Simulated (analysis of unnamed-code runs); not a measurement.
# A hopping polaron: electron on Fe in RbFeF₄

In RbFeF₄ (P2₁2₁2) one electron was added, which traps itself on an Fe atom with the lattice distorted round it. The picture follows the energy (PBEsol+U, 48 atoms) while all atoms move in a straight line from the structure with the electron on one atom to that with it on another, 5.4 Å away, keeping the lowest state found at each point.

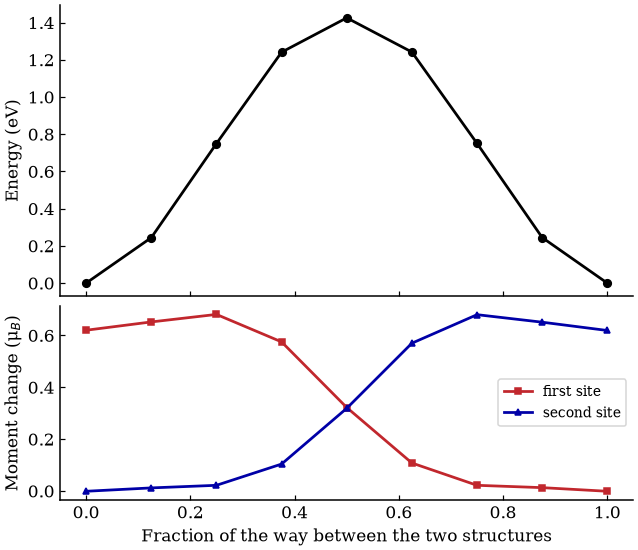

The energy rises to 1.43 eV halfway, and both ends are alike. At the start the electron sits on the first Fe atom, whose moment differs from that in the host by 0.62 μB; at the end it sits on the second. At the top both atoms share it (0.32 and 0.32 μB). The straight line between the structures isn't the lowest path, and only a few of its points were run, so this is a rough figure for the barrier. Both the trapping and the barrier depend on the U that was chosen. Whether RbFeF₄ takes this structure at room conditions isn't tested here.

Unless a measurement is named, the values are calculated.

Measured cost of this study's runs, whether or not they are used above (PBEsol+U, spin-polarised, RbFeF4, cutoff 420 eV), all on 4 threads of Arm Neoverse V1, shared host:

| run | atoms | charge | k-mesh | runs | wall time |
| --- | --- | --- | --- | --- | --- |
| cell relaxation | 24 | 0 | 4×4×5 | 1 | 30 min |
| relaxation of atoms | 48 | 0 | 1×1×1 | 1 | 52 s |
| relaxation of atoms | 48 | -1 | 1×1×1 | 2 | 4.1 to 4.2 min each |
| SCF, from a saved state | 48 | -1 | 1×1×1 | 10 | 21 to 39 s each |
| SCF | 48 | -1 | 1×1×1 | 1 | 52 s |

Each time is that of one step. Some steps read the files of earlier runs, which need not all be listed here.
